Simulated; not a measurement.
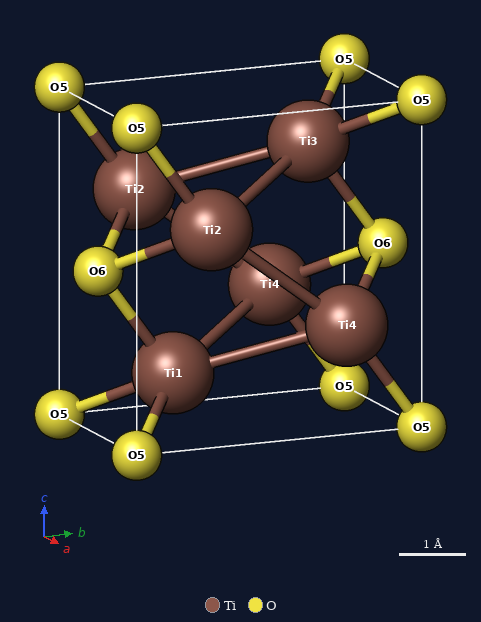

Figure 1. The starting structure (ball-and-stick view of the cell of the calculation, seen slightly off an axis; atoms are numbered from 1 in the order of the input). An atom can appear more than once, as a periodic image.

# Geometry relaxation, with input and output: Ti2O

System: Ti2O (P-3m1, 6 atoms in the cell).
Method: DFT PBEsol, scalar-relativistic, plane waves, PAW, no spin polarisation.

The structure derives from an entry of the Crystallography Open Database. It belongs to a series of runs on one base structure; here: 0 of 4 Ti sites taken by Sn, cell and atoms relaxed. Figures and captions count atoms from 1; the log counts them from 0 in places.

## Input
```yaml
crystal:
  lattice:
    - [1.4764759896, 2.5573314301, 0.0]
    - [0.0, 0.0, 4.7237336553]
    - [4.4294279688, -2.5573314301, 0.0]
  atoms:
    - { symbol: Ti, position: [0.5, 0.2626749709, 0.1666666667] }
    - { symbol: Ti, position: [1.0, 0.2626749709, 0.6666666667] }
    - { symbol: Ti, position: [0.5, 0.7373250291, 0.8333333333] }
    - { symbol: Ti, position: [0.0, 0.7373250291, 0.3333333333] }
    - { symbol: O, position: [0.0, 0.0, 0.0] }
    - { symbol: O, position: [0.5, 0.0, 0.5] }
basis:
  ecutwfc: 420
kpoints:
  mp_grid: { grid: [12, 6, 8] }
hamiltonian:
  xc: pbesol
scf:
  occupations: { method: gaussian, width: 0.1 }
output:
  forces: true
  stress: true
  eigenvalues: true
relax:
  adjacent_minimum: "off"
  f_tol: 0.015
  max_steps: 60
  cell: { stress_tol: 0.15 }
```

Run on 1 thread of Arm Neoverse V2, 24 GiB of memory available, shared host.

Launched with:
```bash
dft run input.yaml --threads 1 --pin off --max-ram 2560MiB --backend cpu --events-out ev --progress --plain --runs-dir out
```

## Output
```
Engine: dft, aarch64-unknown-linux-gnu
Pseudopotentials: kind: paw
Pseudopotential: Ti, paw, valence charge 12, recommended cutoff 420 eV (normal), Ti.paw
Pseudopotential: O, paw, valence charge 6, recommended cutoff 420 eV (normal), O.paw
Functional definition: PBEsol
  exchange = pbesol_x
  correlation = pbesol_c
Crystal: 6 atoms, lattice volume = 71.344 Å³
Basis set: ecut = 420 eV, 1383 PW (Γ), exchange–correlation on 40×64×72 points (8 copies of the dense FFT grid, shifted against one another)
Bands: 36, of which v1, the nominal top of the filled ones, is band 30 counted from 1 (29 counted from 0)
Symmetry: 8 space group operations
Space group: P-3m1 (ITA 164), of the structure as read, at distance tolerance 4.1e-5 Å
k-points: 182 of 576
Non-local potential: Ti, projectors of the file, l = 0: 3, l = 1: 2, l = 2: 3, l = 3: 1
Non-local potential: O, projectors of the file, l = 0: 2, l = 1: 2, l = 2: 1
PAW form: soft (Blöchl's): semilocal exchange-correlation on the pseudo side does not see the compensation charge
PAW frozen core: Ti, regenerated for the run's functional, and the local potential with it (the file was generated under x = pbe(κ = 0.804, μ = 0.2195149727645171), c = pbe(β = 0.06672455060314922))
PAW frozen core: O, regenerated for the run's functional, and the local potential with it (the file was generated under x = pbe(κ = 0.804, μ = 0.2195149727645171), c = pbe(β = 0.06672455060314922))
PAW one-centre angular grid: Ti, 590 points (default); XC on 64 Gauss nodes
PAW one-centre angular grid: O, 110 points (default); XC on 64 Gauss nodes
Initial density: superposition of atomic densities (neutral atoms: chi_scale 0, normalization atom), corrected by the library's trained network
Initial wavefunctions: pseudopotential atomic-orbital guess
Functional: x = pbesol(κ = 0.804, μ = 0.12345679012345678), c = pbesol(β = 0.046)
SCF iter   1: F=—  HF=-11023.677984 eV  |F-HF|=—  |Δ(HF+E_count)|=         —  Δρ=1.36e-2  dr2=1.10e-1  ethr=1.77e-3  ⟨swp⟩=4.2  Hψ=24981  notcnv=0
preconditioner: auto → Kerker (q_TF=auto, 2.651 Å⁻¹)  [metal: Δε(μ)=0.007 eV  Ē_g=7.918 eV  σ=0.100 eV  W_gap=0.04  n_scr=20 (ndim 8)  ℏωp=23.3 eV  f_vac=0.000  D(μ)=1.98/eV (n_scr^D=10)]
SCF iter   2: F=—  HF=-11023.654755 eV  |F-HF|=—  |Δ(HF+E_count)|=   2.32e-2  Δρ=5.08e-3  dr2=2.02e-2  ethr=1.84e-4  ⟨swp⟩=2.0  Hψ=11081  notcnv=0  defer=214
SCF iter   3: F=—  HF=-11023.650915 eV  |F-HF|=—  |Δ(HF+E_count)|=   3.84e-3  Δρ=1.50e-3  dr2=2.86e-3  ethr=3.36e-5  ⟨swp⟩=2.0  Hψ=7624  notcnv=0  defer=214
SCF iter   4: F=—  HF=-11023.650186 eV  |F-HF|=—  |Δ(HF+E_count)|=   7.30e-4  Δρ=3.07e-4  dr2=1.69e-4  ethr=4.77e-6  ⟨swp⟩=2.0  Hψ=7466  notcnv=0  defer=214
SCF iter   5: F=—  HF=-11023.650137 eV  |F-HF|=—  |Δ(HF+E_count)|=   4.84e-5  Δρ=1.06e-4  dr2=1.08e-5  ethr=2.82e-7  ⟨swp⟩=2.3  Hψ=8958  notcnv=0  defer=214
SCF iter   6: F=—  HF=-11023.649965 eV  |F-HF|=—  |Δ(HF+E_count)|=   1.73e-4  Δρ=4.21e-5  dr2=1.15e-6  ethr=1.79e-8  ⟨swp⟩=2.2  Hψ=10971  notcnv=0  defer=214
SCF iter   7: F=-11023.649964 eV  HF=-11023.649964 eV  |F-HF|=5.99e-8  |Δ(HF+E_count)|=   2.57e-7  Δρ=9.64e-6  dr2=8.59e-8  ethr=1.67e-10  ⟨swp⟩=7.8  Hψ=30144  notcnv=0
SCF 1 converged in 7 iterations: F = -11023.649964 eV  dr2 = 8.59e-8
  greatest PAW one-centre occupation: 0.999 electrons in one spin orbital (limit 2), on the Ti atom at site 3 (counted from 0), in its partial waves of l = 0
relax step   1: F+E_penalty+E_count = -11023.64996423 eV  Δ(F+E_penalty+E_count) = +0.000e0 eV  max|allowed force component| = 7.902e-3 eV/Å  Δτ_max = 0.0000 Å  P = -0.011 GPa  Ω = 71.344 Å³  (7 SCF iters, dr2 threshold 1.00e-7 eV, accepted)
Initial density: handed on by an earlier stage of this run
Initial wavefunctions: pseudopotential atomic-orbital guess (no wavefunctions were taken with the density)
iter 1 solved again at ethr=2.49e-8 eV; its pass at ethr=3.10e-3 eV (dr2=1.50e-5 eV) is discarded
SCF iter   1: F=—  HF=-11023.650124 eV  |F-HF|=—  |Δ(HF+E_count)|=         —  Δρ=9.01e-6  dr2=7.50e-8  ethr=2.49e-8  ⟨swp⟩=4.4  Hψ=42491  notcnv=0
preconditioner: auto → Kerker (q_TF=auto, 2.651 Å⁻¹)  [metal: Δε(μ)=0.010 eV  Ē_g=7.965 eV  σ=0.100 eV  W_gap=0.06  n_scr=20 (ndim 8)  ℏωp=23.3 eV  f_vac=0.000  D(μ)=2.02/eV (n_scr^D=10)]
SCF iter   2: F=—  HF=-11023.649964 eV  |F-HF|=—  |Δ(HF+E_count)|=   1.60e-4  Δρ=5.57e-6  dr2=3.57e-8  ethr=1.25e-10  ⟨swp⟩=2.0  Hψ=9374  notcnv=0
SCF iter   3: F=—  HF=-11023.649964 eV  |F-HF|=—  |Δ(HF+E_count)|=   8.05e-9  Δρ=2.01e-6  dr2=3.07e-9  ethr=5.94e-11  ⟨swp⟩=2.0  Hψ=8368  notcnv=0
SCF iter   4: F=—  HF=-11023.649964 eV  |F-HF|=—  |Δ(HF+E_count)|=  8.44e-10  Δρ=8.24e-7  dr2=5.77e-10  ethr=5.12e-12  ⟨swp⟩=2.0  Hψ=9068  notcnv=0
iter 5 did not close the SCF: its close was put off for the readings that it lacked (scf_convergence_deferred on its scf_iter line)
SCF iter   5: F=-11023.649964 eV  HF=-11023.649964 eV  |F-HF|=9.09e-12  |Δ(HF+E_count)|=  1.29e-10  Δρ=1.91e-7  dr2=2.66e-11  ethr=1.00e-12  ⟨swp⟩=2.0  Hψ=9033  notcnv=0
SCF iter   6: F=-11023.649964 eV  HF=-11023.649964 eV  |F-HF|=1.82e-12  |Δ(HF+E_count)|=  1.82e-12  Δρ=4.48e-8  dr2=2.16e-12  ethr=1.00e-12  ⟨swp⟩=2.6  Hψ=17210  notcnv=0
SCF 2 converged in 6 iterations: F = -11023.649964 eV  dr2 = 2.16e-12
relax step   2: F+E_penalty+E_count = -11023.64996427 eV  Δ(F+E_penalty+E_count) = -3.965e-8 eV  max|allowed force component| = 8.163e-3 eV/Å  Δτ_max = 0.0000 Å  P = -0.012 GPa  Ω = 71.344 Å³  stress off target by 5.11e-2 GPa  SCF on the basis re-selected at this cell (its energy is not comparable with the rows above)  (6 SCF iters)
```

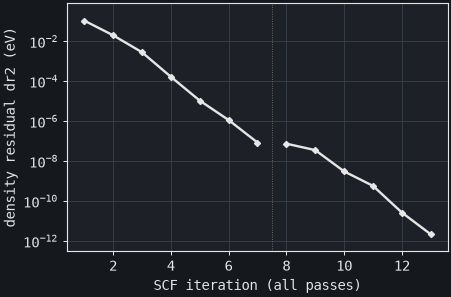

Figure 2. Convergence of the self-consistent field: density residual dr2 against the SCF iteration. The dotted lines part the SCF passes of the relaxation: geometry steps, rejected trials and re-solves on a re-selected basis. The passes take 7 and 6 iterations.

```
basis re-selected at this cell: Δ(F+E_penalty+E_count) = -3.965e-8 eV, ΔP = -0.000 GPa vs the last step (what re-selecting the basis moved, of the pressure what is left beyond the Pulay correction that the steps carried, after the strain that the cell walked since its last selection, with what the two solves' SCF thresholds leave and, on support functions, any second-order correction that the steps lacked; it is no measure of the basis error at this ecutwfc). This SCF's stress stands 5.11e-2 GPa from its target on what of the cell is left free (relax.cell.stress_tol is 1.50e-1 GPa) and its largest allowed force component is 8.16e-3 eV/Å (relax.f_tol is 1.50e-2 eV/Å): within both
SCF converged after 6 iterations
Free energy (F): -11023.649964 eV
Harris-Foulkes:  -11023.649964 eV  (|F-HF|=1.82e-12)
Internal energy: -11023.639880 eV  (E = F + TS)
E sigma→0 (E₀):  -11023.644922 eV
Entropy (-TS):   -0.010084 eV (-1.681 meV/atom)
Fermi energy:    15.548877 eV
--- Per-component energies (eV) ---
  E_band       = -506.431026
  E_kinetic    = 1447.843809
  E_local      = -3498.215097  (includes V_loc(G=0)·N_el)
  E_nonlocal   = 131.751410
  E_hartree    = 1421.997565
  E_xc         = -537.195459
  E_vxc        = -679.467439  (∫ρ·V_xc dr)
  E_paw        = -4394.343162  (= ΣΔE_a)
  E_vpaw       = -752.344022  (= ΣTr[D̂ρ^β])
  E_aug_tail   = 0.005169  (compensation charges beyond the density's cutoff)
  E_ewald      = -5596.112230
  E_core_change = 0.628113  (= ΣΔE_core)
  E_smearing   = -0.010084  (= −TS)
  E_closure    = 0.000000  (closes the sum)
  Σ components = -11023.649964   (vs F -11023.649964, Δ=0.00e0)
--- Forces (eV/Å), atoms counted from 1 ---
  atom   1  Ti     0.00129554    -0.00074798    -0.00816305
  atom   2  Ti     0.00129554    -0.00074798    -0.00816305
  atom   3  Ti    -0.00129554     0.00074798     0.00816305
  atom   4  Ti    -0.00129554     0.00074798     0.00816305
  atom   5  O      0.00000000    -0.00000000     0.00000000
  atom   6  O      0.00000000     0.00000000     0.00000000
  max |Σ_I F_I| component: 1.73e-18 eV/Å
--- Stress (GPa, compression-positive) ---
       -0.011404       0.003073      -0.031402
        0.003073      -0.007855       0.018130
       -0.031402       0.018130      -0.016512
  P = ⅓ Tr σ = -0.0119 GPa (-0.119 kbar)
--- Band table (eV; the first three rows and the last of 182) ---
  k-point 0: bands = ["-41.3736", "-41.2510", "-41.2346", "-41.2065", "-18.1762", "-18.0671", "-17.8807", "-17.7575", "-17.6434", "-17.5372", "-17.4807", "-17.4806", "-17.4553", "-17.3910", "-17.3909", "-17.3641", "-5.6699", "-5.2386", "7.0683", "7.6523", "8.4290", "8.7960", "9.1916", "9.1920", "11.9009", "12.8617", "14.2559", "15.0486", "15.5406", "15.7490", "16.1258", "16.1262", "16.5962", "16.5965", "16.7510", "16.7515"]
  k-point 1: bands = ["-41.3696", "-41.2573", "-41.2330", "-41.2059", "-18.1647", "-18.0458", "-17.8663", "-17.7818", "-17.6377", "-17.5186", "-17.5024", "-17.4879", "-17.4524", "-17.4127", "-17.3926", "-17.3655", "-5.6505", "-5.2520", "7.1191", "7.6966", "8.4170", "8.8128", "9.0421", "9.1794", "12.0457", "12.9083", "14.2283", "15.0143", "15.1860", "15.7818", "16.1813", "16.3866", "16.4515", "16.4914", "16.8742", "16.9249"]
  k-point 2: bands = ["-41.3579", "-41.2735", "-41.2284", "-41.2062", "-18.1313", "-17.9873", "-17.8574", "-17.8016", "-17.6215", "-17.5635", "-17.5076", "-17.4804", "-17.4728", "-17.4443", "-17.3977", "-17.3720", "-5.5965", "-5.2916", "7.2704", "7.8187", "8.3749", "8.6842", "8.8605", "9.1427", "12.3885", "13.0284", "14.1453", "14.7086", "14.9500", "15.6918", "16.2461", "16.2975", "16.4827", "16.8467", "16.8820", "16.9621"]
  k-point 181: bands = ["-41.2344", "-41.2344", "-41.2230", "-41.2230", "-18.1128", "-18.1128", "-18.0433", "-18.0433", "-17.5640", "-17.5640", "-17.5411", "-17.5411", "-17.5367", "-17.5367", "-17.5357", "-17.5357", "-5.2520", "-5.2520", "7.0739", "7.0739", "8.3890", "8.3890", "8.8704", "8.8704", "13.8621", "13.8621", "14.3210", "14.3210", "14.9531", "14.9531", "15.3943", "15.3943", "16.6531", "16.6531", "18.2351", "18.2351"]
--- Relaxed structure (1 steps of the walk, 1 accepted, 1 SCFs on fresh bases) ---
  F+E_penalty+E_count = -11023.64996427 eV   max|allowed force component| = 8.163e-3 eV/Å   (the final SCF, on the basis selected at the relaxed cell)
  cell:  # Å, volume = 71.3442 Å³
    - [1.4764759895814943, 2.5573314301106844, 0.0]
    - [0.0, 0.0, 4.7237336553]
    - [4.429427968781494, -2.5573314301320527, 0.0]
  atoms:
    - { symbol: Ti, position: [0.4999999999999999, 0.2626749709, 0.16666666670000002] }
    - { symbol: Ti, position: [0.9999999999999998, 0.2626749709, 0.6666666667000001] }
    - { symbol: Ti, position: [0.4999999999999999, 0.7373250290999999, 0.8333333333] }
    - { symbol: Ti, position: [-2.7755575615628914e-17, 0.7373250290999999, 0.3333333333] }
    - { symbol: O, position: [0.0, 0.0, 0.0] }
    - { symbol: O, position: [0.4999999999999999, 0.0, 0.49999999999999994] }
```

## Trajectory as extended XYZ (Å, eV, eV/Å), 2 frames, from step=1 to step=2
```
6
Lattice="1.4765 2.5573 0.0000 0.0000 0.0000 4.7237 4.4294 -2.5573 0.0000" Properties=species:S:1:pos:R:3:forces:R:3 step=1 energy=-11023.64996 pressure_GPa=-0.01
Ti    1.4765    0.8524    1.2408    0.0013  -0.0007  -0.0079
Ti    4.4294    0.8524    1.2408    0.0013  -0.0007  -0.0079
Ti    4.4294   -0.8524    3.4829   -0.0013   0.0007   0.0079
Ti    1.4765   -0.8524    3.4829   -0.0013   0.0007   0.0079
O     0.0000    0.0000    0.0000    0.0000   0.0000   0.0000
O     2.9530    0.0000    0.0000    0.0000   0.0000   0.0000
6
Lattice="1.4765 2.5573 0.0000 0.0000 0.0000 4.7237 4.4294 -2.5573 0.0000" Properties=species:S:1:pos:R:3:forces:R:3 step=2 energy=-11023.64996 pressure_GPa=-0.01
Ti    1.4765    0.8524    1.2408    0.0013  -0.0007  -0.0082
Ti    4.4294    0.8524    1.2408    0.0013  -0.0007  -0.0082
Ti    4.4294   -0.8524    3.4829   -0.0013   0.0007   0.0082
Ti    1.4765   -0.8524    3.4829   -0.0013   0.0007   0.0082
O     0.0000    0.0000    0.0000    0.0000   0.0000   0.0000
O     2.9530    0.0000    0.0000    0.0000   0.0000   0.0000
```

## Summary

| quantity | value |
| --- | --- |
| outcome | converged |
| space group (tolerance 0.01 Å) | P-3m1 (164) |
| electrons treated | 60 |
| free energy | −11023.6500 eV |
| Fermi energy | 15.549 eV |
| gap on the k-point mesh | none (metallic) |
| pressure | −0.01 GPa |
| final volume | 71.34 Å³ |
| largest force (length of the vector) at the end | 0.008 eV/Å |
| final cell | a = 2.953 Å, b = 4.724 Å, c = 5.115 Å, α = 90.00°, β = 90.00°, γ = 90.00° |
| wall time | 51 s |
| peak memory | 0.59 GiB |
